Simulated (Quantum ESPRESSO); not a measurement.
## SiC (Moissanite 3C): converging a phonon run

Aim: how the phonons of SiC (Moissanite 3C) move with one setting, and at what cost.

Method: DFT LDA, scalar-relativistic, plane waves, PseudoDojo norm-conserving pseudopotentials, in Quantum ESPRESSO 7.5.

Experimental background.

For SiC, 3C polytype (zincblende) (single crystals from silicon oxide and carbon black reaction at 2800 K, annealed in air), “On melting of silicon carbide under pressure” (2012, arxiv:1210.3244) quotes earlier work: lattice constant a (a of cubic 3C-SiC starting crystals) 4.357 Å [Starting-material characterisation; no method, uncertainty or temperature given].

“Infrared properties of SiC particles” (1999, arxiv:astro-ph/9903031) quotes from earlier work for SiC, 3C (beta, cubic zinc blende) (literature average; scatter up to 0.2): ε∞ (high-frequency dielectric constant) 6.49 [average of published experimental values; polytype label garbled in the row, 3C inferred …].

For SiC, beta-SiC (3C, zinc blende) (near-stoichiometric polycrystalline SiC fibers (Hi-S, SA, Sylramic; C/Si below 1.1), cross sections, 300 K), “Non-Destructive Mechanical Characterization of Sic Fibers by Raman Spectroscopy” (2007, arxiv:cond-mat/0701342) gives, by micro-Raman backscattering, 514.5 nm: Raman mode (TO at Gamma (degenerate TO1/TO2), approximate peak position) about 796 cm⁻¹ [polymer-derived SiC fibers with excess carbon and stacking disorder; satellite line near …].

For SiC, 3C (zinc blende) (high-purity CVD 3C-SiC wafer, 292 K), “Optical properties of silicon carbide for astrophysical applications I. New laboratory infrared reflectance spectra and optical constants” (2008, arxiv:0803.1210) gives, by FTIR reflectance, classical dispersion analysis: infrared mode (TO at Gamma) about 797.5 cm⁻¹ [TO position from reflectance band and dispersion fit; imperfect surface polish].

This is a report of a sequence of runs, with most program output left out.

**1. The starting structure**

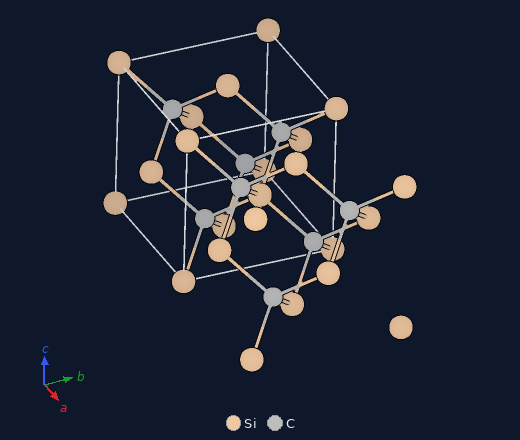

The starting structure, seen slightly off an axis (silicon light orange, carbon light grey). 2×1×1 cells are drawn. This picture shows the conventional cell, with its axes. Bonds to atoms that aren't drawn are left out. Some periodic images of atoms are drawn too.

**2. A first look**

A cheap run with smearing and empty bands tells whether the crystal has a gap, which decides between fixed occupations and smearing later on.

Contents of probe.in:

```
&control
   calculation = 'scf'
   prefix = 'x'
   outdir = './tmp'
   pseudo_dir = './pseudo'
   tprnfor = .true.
   tstress = .true.
   verbosity = 'high'
/
&system
   ibrav = 0
   nat = 2
   ntyp = 2
   ecutwfc = 90.0
   occupations = 'smearing'
   smearing = 'gaussian'
   degauss = 0.01
/
&electrons
   conv_thr = 1.0d-07
   mixing_beta = 0.7
   electron_maxstep = 100
/
ATOMIC_SPECIES
 Si     28.0850  Si.upf
 C      12.0110  C.upf
CELL_PARAMETERS angstrom
    -2.179000000    0.000000000    2.179000000
     0.000000000    2.179000000    2.179000000
    -2.179000000    2.179000000    0.000000000
ATOMIC_POSITIONS crystal
 Si     0.000000000   0.000000000   0.000000000
 C      0.250000000   0.250000000   0.250000000
K_POINTS automatic
 8 8 8 0 0 0
```

Command:

```console
$ OMP_NUM_THREADS=1 mpirun -n 4 pw.x -nk 4 -in probe.in > probe.out
```

Run time: 2.6 s. Hardware: 4 MPI ranks of Arm Neoverse V2, shared host; 10 s of CPU time.

Read from the output:

```
volume per atom   : 10.35 Å³
pressure          : -4.887 GPa
gap on the k-mesh : 1.328 eV
```

A gap of 1.3 eV opens on this mesh, so the crystal is taken as an insulator; the start stands at -4.9 GPa.

**3. Relaxation**

The relaxation runs at a cutoff a fifth above that of the response, since stress converges more slowly with the basis than frequencies do. Forces and stress are brought to rest with tight thresholds.

Contents of relax.in:

```
&control
   calculation = 'vc-relax'
   prefix = 'x'
   outdir = './tmp'
   pseudo_dir = './pseudo'
   tprnfor = .true.
   tstress = .true.
   forc_conv_thr = 2.0d-05
   etot_conv_thr = 1.0d-07
   nstep = 40
/
&system
   ibrav = 0
   nat = 2
   ntyp = 2
   ecutwfc = 108
   occupations = 'fixed'
   nbnd = 6
/
&electrons
   conv_thr = 1.0d-11
   mixing_beta = 0.7
   electron_maxstep = 100
/
&ions
/
&cell
   press_conv_thr = 0.2
/
ATOMIC_SPECIES
 Si     28.0850  Si.upf
 C      12.0110  C.upf
CELL_PARAMETERS angstrom
    -2.179000000    0.000000000    2.179000000
     0.000000000    2.179000000    2.179000000
    -2.179000000    2.179000000    0.000000000
ATOMIC_POSITIONS crystal
 Si     0.000000000   0.000000000   0.000000000
 C      0.250000000   0.250000000   0.250000000
K_POINTS automatic
 10 10 10 0 0 0
```

Command:

```console
$ OMP_NUM_THREADS=1 mpirun -n 4 pw.x -nk 4 -in relax.in > relax.out
```

Wall time 22 s (4 MPI ranks); 89 s of CPU time.

Step by step:

| step | energy less that of the first step (eV) | largest force (eV/Å) | pressure (GPa) | volume (Å³) |
| --- | --- | --- | --- | --- |
| 1 | 0.0000 | 0.0000 | -4.90 | 20.69 |
| 2 | -0.0070 | 0.0000 | 0.61 | 20.18 |
| 3 | -0.0071 | 0.0000 | -0.02 | 20.23 |
| 4 | -0.0071 | 0.0000 | 0.00 | 20.23 |
| 5 | -0.0071 | 0.0000 | 0.00 | 20.23 |

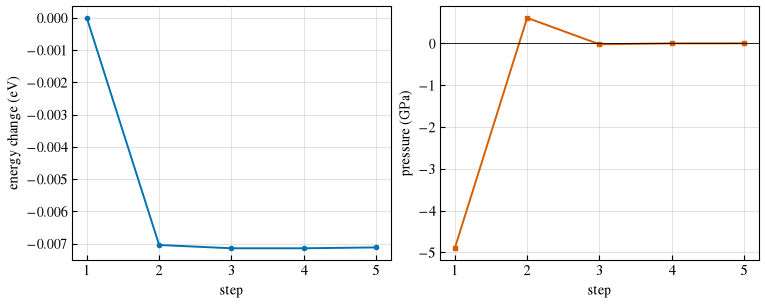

Energy and pressure along the relaxation.

| conventional cell, symmetrised | before | after | change |
| --- | --- | --- | --- |
| a (Å) | 4.358 | 4.326 | -0.7 % |
| b (Å) | 4.358 | 4.326 | -0.7 % |
| c (Å) | 4.358 | 4.326 | -0.7 % |
| volume (Å³/atom) | 10.35 | 10.12 | -2.2 % |

Final coordinates:

```
Si C
1.0
    -2.16277    0.00000    2.16277
     0.00000    2.16277    2.16277
    -2.16277    2.16277    0.00000
Si C
1 1
Cartesian
  0.0000 0.0000 0.0000
  -1.0814 1.0814 1.0814
```

The last row of the table of steps is pw.x's closing run on a basis chosen anew for the final cell, so its energy can jump.

Numbers from this step:

| Item | Value |
| --- | --- |
| volume per atom | 10.12 Å³ |
| pressure | 0.004 GPa |
| gap on the k-mesh | 1.311 eV |

The volume changes by -2.2 % from the cell with which this run began.

**4. Self-consistent run for the response**

The response is built on this ground state, so it is converged far tighter than an energy would need. With a gap, occupations are fixed, which also allows the response to an electric field.

Contents of scf.in:

```
&control
   calculation = 'scf'
   prefix = 'x'
   outdir = './tmp'
   pseudo_dir = './pseudo'
   tprnfor = .true.
   tstress = .true.
/
&system
   ibrav = 0
   nat = 2
   ntyp = 2
   ecutwfc = 90.0
   occupations = 'fixed'
   nbnd = 6
/
&electrons
   conv_thr = 1.0d-12
   mixing_beta = 0.7
   electron_maxstep = 100
/
ATOMIC_SPECIES
 Si     28.0850  Si.upf
 C      12.0110  C.upf
CELL_PARAMETERS angstrom
    -2.162766515    0.000000000    2.162766515
     0.000000000    2.162766515    2.162766515
    -2.162766515    2.162766515    0.000000000
ATOMIC_POSITIONS crystal
 Si     0.000000000   0.000000000   0.000000000
 C      0.250000000   0.250000000   0.250000000
K_POINTS automatic
 12 12 12 0 0 0
```

Command:

```console
$ OMP_NUM_THREADS=1 mpirun -n 4 pw.x -nk 4 -in scf.in > scf.out
```

Run time: 8.3 s. Hardware: 4 MPI ranks; 33 s of CPU time.

Read from the output:

```yaml
pressure: 0.006000 GPa
```

The cell stands at 0.0060 GPa, close enough for phonons.

**5. Zone-centre response**

At q = 0 one unit cell holds all displacements; symmetry groups them into irreducible representations that are solved one by one. The response to a field gives ε∞ and the Born charges, which polar modes need.

Contents of ph.in:

```
phonons
&inputph
   prefix = 'x'
   outdir = './tmp'
   fildyn = 'g.dyn'
   tr2_ph = 1.0d-18
   epsil = .true.
/
0.000000000000 0.000000000000 0.000000000000
```

Command:

```console
$ OMP_NUM_THREADS=1 mpirun -n 4 ph.x -nk 4 -in ph.in > ph.out
```

Wall time 57 s (4 MPI ranks); 3.8 min of CPU time.

Read from the output:

| Item | Value |
| --- | --- |
| miss of the charge sum rule | 0.001520 e |
| largest acoustic frequency at the zone centre before the sum rule | -0.95 cm⁻¹ |
| highest optical zone-centre mode (no LO-TO term) | 798.1 cm⁻¹ |
| lowest optical zone-centre mode | 798.1 cm⁻¹ |
| mean high-frequency dielectric constant | 6.879 |
| largest Born charge in size (third of the trace) | 2.724 e |

Born charge (rows field, columns displacement), before the sum rule (e), principal values of the symmetric part by kind of site:

| atom | atoms with these values | low | middle | high | mean |
| --- | --- | --- | --- | --- | --- |
| Si1 | 1 | 2.72 | 2.72 | 2.72 | 2.72 |
| C2 | 1 | -2.72 | -2.72 | -2.72 | -2.72 |

In full for C2:

```
-2.72  0.00  0.00
 0.00 -2.72  0.00
 0.00  0.00 -2.72
```

High-frequency dielectric tensor:

```
6.88 0.00 0.00
0.00 6.88 0.00
0.00 0.00 6.88
```

The acoustic modes at Γ come out as far as 0.9 cm⁻¹ from zero, where they should vanish, a small numerical error; the Born charges miss their sum rule by 0.0015 e, which is good.

**6. Modes with the sum rule**

A rigid shift of the crystal must cost nothing, but grids and finite bases break this; the acoustic sum rule is imposed before the matrix is diagonalised again. With Born charges the intensities follow, and the static dielectric tensor.

Contents of dynmat.in:

```
&input
   fildyn = 'g.dyn'
   asr = 'simple'
   fileig = 'dynmat.eig'
   lperm = .true.
/
```

Command:

```console
$ dynmat.x -in dynmat.in > dynmat.out
```

It took 0.47 s on 1 thread.

Read from the output:

* mean static dielectric constant: 10.24

Unit eigenvectors of the mass-weighted matrix after the sum rule; no LO-TO term. Modes at Γ, with each element's share of the kinetic energy:

| mode | frequency (cm⁻¹) | symmetry | Si % | C % |
| --- | --- | --- | --- | --- |
| 1 | 0.0 | acoustic | 70 | 30 |
| 2 | 0.0 | acoustic | 70 | 30 |
| 3 | 0.0 | acoustic | 70 | 30 |
| 4 | 798.1 | T2 | 30 | 70 |
| 5 | 798.1 | T2 | 30 | 70 |
| 6 | 798.1 | T2 | 30 | 70 |

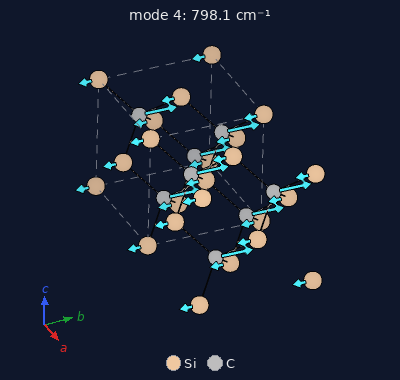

Displacement patterns of mode 4 at Γ; arrows are exaggerated. Bonds to atoms that aren't drawn are left out. 2×1×1 conventional cells are drawn. Some periodic images of atoms are drawn too.

Degenerate modes summed, no LO-TO term. Lines of the infrared spectrum (strongest = 100):

| position (cm⁻¹) | lines merged | label | IR intensity, relative |
| --- | --- | --- | --- |
| 798 | 3 | T2 | 100 |

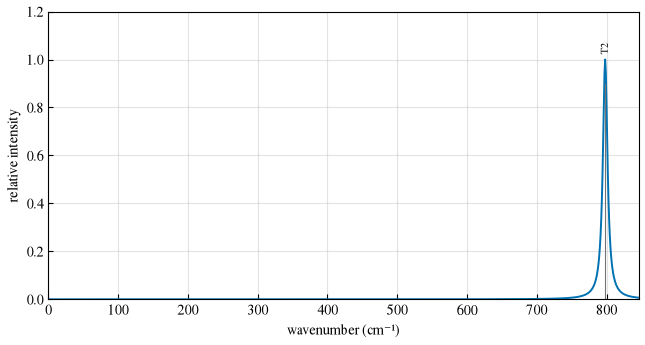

The infrared spectrum, broadened with Lorentzians of width 8 cm⁻¹; bars mark the lines.

Static dielectric tensor (ions relaxed, fixed cell):

```
10.24  0.00  0.00
 0.00 10.24  0.00
 0.00  0.00 10.24
```

The rule moves no optical mode by more than 0.1 cm⁻¹.

**7. The LO-TO splitting (1 0 0)**

A longitudinal polar mode sets up a macroscopic field that stiffens it; the term hangs on the direction from which q goes to zero.

Contents of dynmat.in:

```
&input
   fildyn = 'g.dyn'
   asr = 'simple'
   fileig = 'dynmat.eig'
   q(1) = 1.0
   q(2) = 0.0
   q(3) = 0.0
/
```

Command:

```console
$ dynmat.x -in dynmat.in > dynmat.out
```

It took 0.47 s on 1 thread.

Numbers from this step:

- highest mode moved by the LO-TO term: 973.9 cm⁻¹

Zone-centre frequencies as printed; negative means imaginary. Modes:

| mode | frequency (cm⁻¹) |
| --- | --- |
| 1 | 0 |
| 2 | 0 |
| 3 | 0 |
| 4 | 798.1 |
| 5 | 798.1 |
| 6 | 973.9 |

The field moves one mode, from 798 to 974 cm⁻¹; the others stay.

**8. Ground state, k mesh 4×4×4**

The response is a sum over the zone, so the k mesh is scanned at a fixed cell.

Changes to scf.in since step 4:

```diff
@@ -32,2 +32,2 @@
 K_POINTS automatic
- 12 12 12 0 0 0
+ 4 4 4 0 0 0
```

Command:

```console
$ OMP_NUM_THREADS=1 mpirun -n 4 pw.x -nk 4 -in scf.in > scf.out
```

Elapsed: 1.6 s, on 4 MPI ranks; 6.2 s of CPU time.

**9. Zone-centre response, k mesh 4×4×4**

It starts from a fresh copy of the ground state of step 8.

Changes to ph.in since step 5:

```diff
@@ -4,3 +4,3 @@
    outdir = './tmp'
-   fildyn = 'g.dyn'
+   fildyn = 's.dyn'
    tr2_ph = 1.0d-18
```

Command:

```console
$ OMP_NUM_THREADS=1 mpirun -n 4 ph.x -nk 4 -in ph.in > ph.out
```

Elapsed: 8.3 s, on 4 MPI ranks.

**10. Ground state, k mesh 6×6×6**

Changes to scf.in since step 8:

```diff
@@ -32,2 +32,2 @@
 K_POINTS automatic
- 4 4 4 0 0 0
+ 6 6 6 0 0 0
```

Command:

```console
$ OMP_NUM_THREADS=1 mpirun -n 4 pw.x -nk 4 -in scf.in > scf.out
```

Wall time 2.5 s (4 MPI ranks); 9.5 s of CPU time.

**11. Zone-centre response, k mesh 6×6×6**

It starts from a fresh copy of the ground state of step 10.

ph.in is that of step 9.

Command:

```console
$ OMP_NUM_THREADS=1 mpirun -n 4 ph.x -nk 4 -in ph.in > ph.out
```

Wall time 14 s (4 MPI ranks); 57 s of CPU time.

**12. Self-consistent run for the response, k mesh 8×8×8**

Changes to scf.in since step 10:

```diff
@@ -32,2 +32,2 @@
 K_POINTS automatic
- 6 6 6 0 0 0
+ 8 8 8 0 0 0
```

Command:

```console
$ OMP_NUM_THREADS=1 mpirun -n 4 pw.x -nk 4 -in scf.in > scf.out
```

Run time: 3.4 s. Hardware: 4 MPI ranks; 13 s of CPU time.

**13. Linear response at Γ, k mesh 8×8×8**

It starts from a fresh copy of the ground state of step 12.

ph.in is that of step 11.

Command:

```console
$ OMP_NUM_THREADS=1 mpirun -n 4 ph.x -nk 4 -in ph.in > ph.out
```

Elapsed: 26 s, on 4 MPI ranks.

**14. Self-consistent run for the response, k mesh 10×10×10**

Changes to scf.in since step 12:

```diff
@@ -32,2 +32,2 @@
 K_POINTS automatic
- 8 8 8 0 0 0
+ 10 10 10 0 0 0
```

Command:

```console
$ OMP_NUM_THREADS=1 mpirun -n 4 pw.x -nk 4 -in scf.in > scf.out
```

Elapsed: 4.8 s, on 4 MPI ranks.

**15. Linear response at Γ, k mesh 10×10×10**

It starts from a fresh copy of the ground state of step 14.

ph.in is that of step 13.

Command:

```console
$ OMP_NUM_THREADS=1 mpirun -n 4 ph.x -nk 4 -in ph.in > ph.out
```

It took 40 s on 4 MPI ranks.

**16. Linear response at Γ, k mesh 12×12×12**

It starts from a fresh copy of the ground state of step 4.

ph.in is that of step 15.

Wall time 57 s (4 MPI ranks).

The highest optical mode without the LO-TO term lies at 798.1 cm⁻¹, -0.0 from the run before.

**17. Ground state, k mesh 14×14×14**

Changes to scf.in since step 14:

```diff
@@ -32,2 +32,2 @@
 K_POINTS automatic
- 10 10 10 0 0 0
+ 14 14 14 0 0 0
```

Command:

```console
$ OMP_NUM_THREADS=1 mpirun -n 4 pw.x -nk 4 -in scf.in > scf.out
```

Elapsed: 12 s, on 4 MPI ranks.

**18. Zone-centre response, k mesh 14×14×14**

It starts from a fresh copy of the ground state of step 17.

ph.in is that of step 16.

Command:

```console
$ OMP_NUM_THREADS=1 mpirun -n 4 ph.x -nk 4 -in ph.in > ph.out
```

Elapsed: 82 s, on 4 MPI ranks; 5.4 min of CPU time.

The highest optical mode without the LO-TO term lies at 798.1 cm⁻¹, +0.0 from the run before.

**19. Self-consistent run for the response, k mesh 16×16×16**

Changes to scf.in since step 17:

```diff
@@ -32,2 +32,2 @@
 K_POINTS automatic
- 14 14 14 0 0 0
+ 16 16 16 0 0 0
```

Command:

```console
$ OMP_NUM_THREADS=1 mpirun -n 4 pw.x -nk 4 -in scf.in > scf.out
```

Wall time 14 s (4 MPI ranks).

**20. Linear response at Γ, k mesh 16×16×16**

It starts from a fresh copy of the ground state of step 19.

ph.in is that of step 18.

Command:

```console
$ OMP_NUM_THREADS=1 mpirun -n 4 ph.x -nk 4 -in ph.in > ph.out
```

It took 1.9 min on 4 MPI ranks; 7.7 min of CPU time.

The highest optical mode without the LO-TO term lies at 798.1 cm⁻¹, +0.0 from the run before.

**21. The series together: k divisions**

No sum rule. Series, by row:

| k divisions (longest) | mode 1 (cm⁻¹) | mode 2 (cm⁻¹) | mode 3 (cm⁻¹) | mode 4 (cm⁻¹) | mode 5 (cm⁻¹) | mode 6 (cm⁻¹) | mean ε∞ | pressure (GPa) | CPU time (s) |
| --- | --- | --- | --- | --- | --- | --- | --- | --- | --- |
| 4 | 0.51 | 0.51 | 0.51 | 800.8 | 800.8 | 800.8 | 9.313 | 0.41 | 38.8 |
| 6 | -0.99 | -0.99 | -0.99 | 798.5 | 798.5 | 798.5 | 7.466 | 0.05 | 66.5 |
| 8 | -0.74 | -0.74 | -0.74 | 798.2 | 798.2 | 798.2 | 7.021 | 0.01 | 117.9 |
| 10 | 0.93 | 0.93 | 0.93 | 798.1 | 798.1 | 798.1 | 6.908 | 0.01 | 177.1 |
| 12 | -0.95 | -0.95 | -0.95 | 798.1 | 798.1 | 798.1 | 6.879 | 0.01 | 261.7 |
| 14 | 0.97 | 0.97 | 0.97 | 798.1 | 798.1 | 798.1 | 6.872 | 0.01 | 372 |
| 16 | 1.52 | 1.52 | 1.52 | 798.1 | 798.1 | 798.1 | 6.87 | 0.01 | 516.8 |

Shifts of the modes along the series. Frequency less that of the tightest run, optical mode 1 against k divisions:

| k divisions | frequency less that of the tightest run, optical mode 1 (cm⁻¹) |
| --- | --- |
| 4.00 | 2.66 |
| 6.00 | 0.39 |
| 8.00 | 0.06 |
| 10.00 | 0.01 |
| 12.00 | 0 |
| 14.00 | 0 |
| 16.00 | 0 |

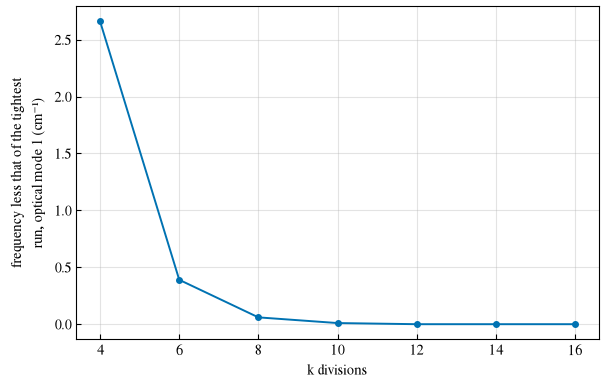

Frequency less that of the tightest run, optical mode 1, plotted against k divisions.

The optical modes lie up to 2.7 cm⁻¹ from the reference run of the series, and 0.00 cm⁻¹ in the run next to it. These are the frequencies of ph.x before the sum rule.

**22. Outcome**

```
space group after relaxation                                           : F-43m
volume per atom                                                        : 10.1 Å³
gap on the k-mesh                                                      : 1.31 eV
highest optical zone-centre mode (no LO-TO term)                       : 798.1 cm⁻¹
highest mode moved by the LO-TO term                                   : 973.9 cm⁻¹
mean high-frequency dielectric constant                                : 6.88
largest Born charge in size (third of the trace)                       : 2.72 e
mean static dielectric constant                                        : 10.2
imaginary optical modes at the zone centre (no q mesh in this session) : none
shift between the two tightest values of k divisions                   : 0 cm⁻¹
```

**Reading.** The step to the tightest k divisions moves no mode (acoustic ones at Γ apart) by more than 0.05 cm⁻¹, and from k divisions 6 on these modes hold within 1 cm⁻¹ of the tightest run. Over the series in k divisions the highest listed mode runs from 798.1 to 800.8 cm⁻¹ and the CPU time spans a factor of 13. At the LDA level the optical modes of SiC (Moissanite 3C) at the zone centre (no LO-TO term) lie at 798 cm⁻¹. Along the directions run, the highest mode that the macroscopic field moves lies at 974 cm⁻¹. Lattice motion raises the mean dielectric constant from 6.879 to 10.24. The Lyddane-Sachs-Teller relation holds: (ωLO/ωTO)² is 1.49 and ε₀/ε∞ is 1.49. These are harmonic frequencies at zero temperature: anharmonic shifts and linewidths and thermal expansion are left out.

Calculation against experiment:

```
                                    quantity  measured  LDA PseudoDojo norm-conserving, Quantum ESPRESSO
                      lattice constant a (Å)     4.357                                    4.326 (-0.7 %)
                     ε∞ (mean of the tensor)      6.49                                     6.88 (+6.0 %)
Raman mode, TO at Gamma (degenerate … (cm⁻¹)       796                                      798 (+0.3 %)
           infrared mode, TO at Gamma (cm⁻¹)     797.5                                      798 (+0.1 %)
```

Measured values from arxiv:1210.3244 (2012), arxiv:astro-ph/9903031 (1999), arxiv:cond-mat/0701342 (2007) and arxiv:0803.1210 (2008).

**Verdict.** The lattice constant a is off by -0.7 %: fair agreement. The ε∞ is off by +6.0 %: good agreement. The Raman mode is off by +0.3 %: good agreement. The infrared mode is off by +0.1 %: good agreement. The grades are ours: good and fair within 0.7 and 1.5 % for the lattice constant a, 7 and 18 % for the ε∞, 3 and 7 % for the Raman mode and 3 and 7 % for the infrared mode. Zero-point motion and thermal expansion (measured at up to 300 K) are not in the computed lattice constants, Raman mode and infrared mode.

[Host names and launcher messages were left out of these logs when they were recorded.]

[Logs are printed without paths, hosts, clocks, repeated set-up lines and the standing remarks that a program may print on its own settings, such as how far it seeks lower states.]

[Hosts, paths, dates, database ids (printed as entryN), source tags and the programs' standing remarks are cut or masked in the printed files.]
